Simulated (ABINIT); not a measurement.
# Pt: how the functional changes the phonons

Pt in the cubic space group Fm3̄m. Each set was computed in ABINIT at the lattice constants that its functional gives at zero pressure. Both runs share their settings: phonons by linear response on a 4 × 4 × 4 mesh of wavevectors (a plane-wave cutoff of 1034 eV and 12 × 12 × 12 k-points).

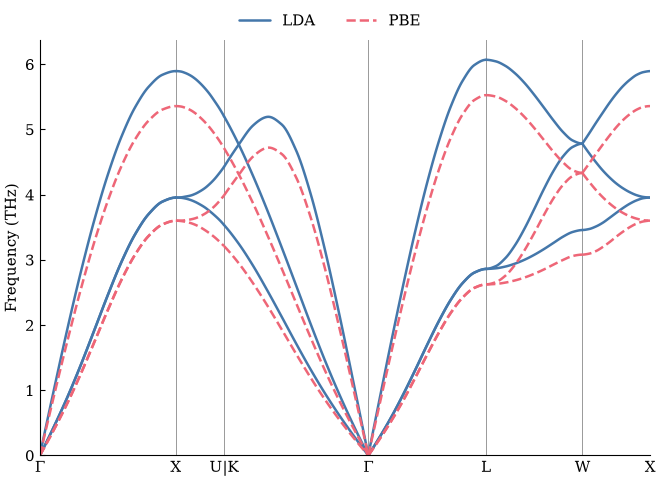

| functional | lattice constants | highest frequency on the path |
| --- | --- | --- |
| LDA | a = 3.893 Å | 6.07 THz |
| PBE | a = 3.970 Å | 5.53 THz |

The larger the cell, the lower the top of the spectrum: from LDA to PBE the volume grows by 6.0 % and the highest frequency falls by 8.9 %. At X the lowest branch lies at 3.95 THz (LDA) and 3.60 THz (PBE).

Wall times in the study that this comes from, which may hold more runs than are used here (ABINIT, Pt, 1 atom, k-mesh 12×12×12, cutoff 38 Ha), on shared hosts:

| run | level | q-mesh | hardware | wall time |
| --- | --- | --- | --- | --- |
| single point | LDA | – | 8 MPI ranks of Arm Neoverse V2 | 6.1 s |
| phonons by linear response | LDA | 4×4×4 | 8 MPI ranks of Arm Neoverse V2 | 22 min |
| phonon dispersion | LDA | 4×4×4 | 1 thread of Arm Neoverse V2 | 0.53 s |
| single point | PBE | – | 8 MPI ranks of Intel Xeon 6975P-C (Granite Rapids) | 7.9 s |
| phonons by linear response | PBE | 4×4×4 | 8 MPI ranks of Intel Xeon 6975P-C (Granite Rapids) | 27 min |
| phonon dispersion | PBE | 4×4×4 | 1 thread of Intel Xeon 6975P-C (Granite Rapids) | 0.64 s |

Each time is that of one step. Some steps read the files of earlier runs, which need not all be listed here.
